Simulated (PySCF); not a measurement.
# B97M-D3(BJ)/Sapporo-DZP (density fitting with def2-universal-jkfit) run of Cl2 (SMILES ClCl)

Wanted: a structure relaxation of Cl2. The job is set up through a Python script.

Program for the calculation: PySCF 2.14.0.

8 further runs of the same task are left out: 2 that didn't finish, 6 set aside as unsound or not needed.

## Step 1: The structure to begin with

The species is Cl2 (2 atoms), meant as a singlet with charge 0. SMILES: `ClCl`. The shape is that of a GFN2-xTB optimisation. The run starts from this shape.

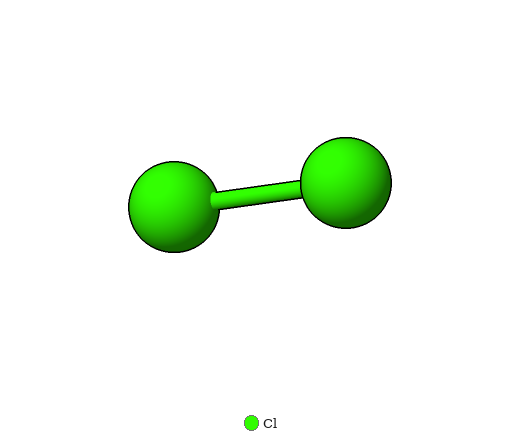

Viewed from a chosen angle; chlorine green.

## Step 2: A geometry optimisation at B97M-D3(BJ)/Sapporo-DZP (density fitting with def2-universal-jkfit)

mol.sdf

```

     RDKit          3D

  2  1  0  0  0  0  0  0  0  0999 V2000
    0.8599   -0.2863    0.4409 Cl  0  0  0  0  0  0  0  0  0  0  0  0
   -0.8599    0.2863   -0.4409 Cl  0  0  0  0  0  0  0  0  0  0  0  0
  2  1  1  0
M  END
$$$$
```

input.py

```python
# ClCl
from pyscf import gto, dft
from pyscf.geomopt.geometric_solver import kernel as optimise
from rdkit import Chem

rd = Chem.MolFromMolFile('mol.sdf', removeHs=False, sanitize=False)
xyz = rd.GetConformer().GetPositions()
geom = [(a.GetSymbol(), tuple(x)) for a, x in zip(rd.GetAtoms(), xyz)]
for s, x in geom:
    print('%-2s %12.6f %12.6f %12.6f' % (s, *x))

system = gto.M(
    atom=geom,
    basis='sapporo-dzp',
    verbose=3,
    max_memory=1860,
)

mf = dft.RKS(system)
mf.xc = 'b97m-d3bj'
mf = mf.density_fit(auxbasis='def2-universal-jkfit')
converged, mol_eq = optimise(mf, maxsteps=100, convergence_set='GAU_TIGHT')
print('converged:', converged)
print(mol_eq.tostring())

mf.reset(mol_eq)
system = mol_eq
mf.kernel()
etot = mf.e_tot
print('E(%s) = %.9f' % ('B97M-D3(BJ)', etot))
```

On the command line:

```sh
OMP_NUM_THREADS=1 python input.py
```

What values should one expect? Wanted: total energy at the end; dipole moment; HOMO energy; LUMO energy; HOMO–LUMO gap; bond length; dispersion energy.

**Answer.** As computed:

At B97M-D3(BJ)/Sapporo-DZP (density fitting with def2-universal-jkfit):

```
               quantity          value
total energy at the end  -920.21416 Eh
          dipole moment         0.00 D
            HOMO energy       -7.82 eV
            LUMO energy       -4.24 eV
          HOMO–LUMO gap        3.57 eV
            bond length        2.006 Å
      dispersion energy  -14.43 kJ/mol
```

In words: At the final geometry: Bond lengths: Cl1–Cl2 2.006 Å. The optimisation took 4 steps and changed the energy by -0.001 eV. Experiment gives 1.988 Å for the bond length (Huber and Herzberg, Constants of Diatomic Molecules), so the computed value is 0.018 Å (0.9 %) too high.

**Sources of the measured values.**

From Huber and Herzberg, Constants of Diatomic Molecules, for the gas: bond length 1.9879 Å.

The PySCF run behind this (2 atoms in its input) took 7.5 s (wall time) on one thread of Intel Xeon 6975P-C (Granite Rapids). The host was shared with other jobs, which can slow a run.
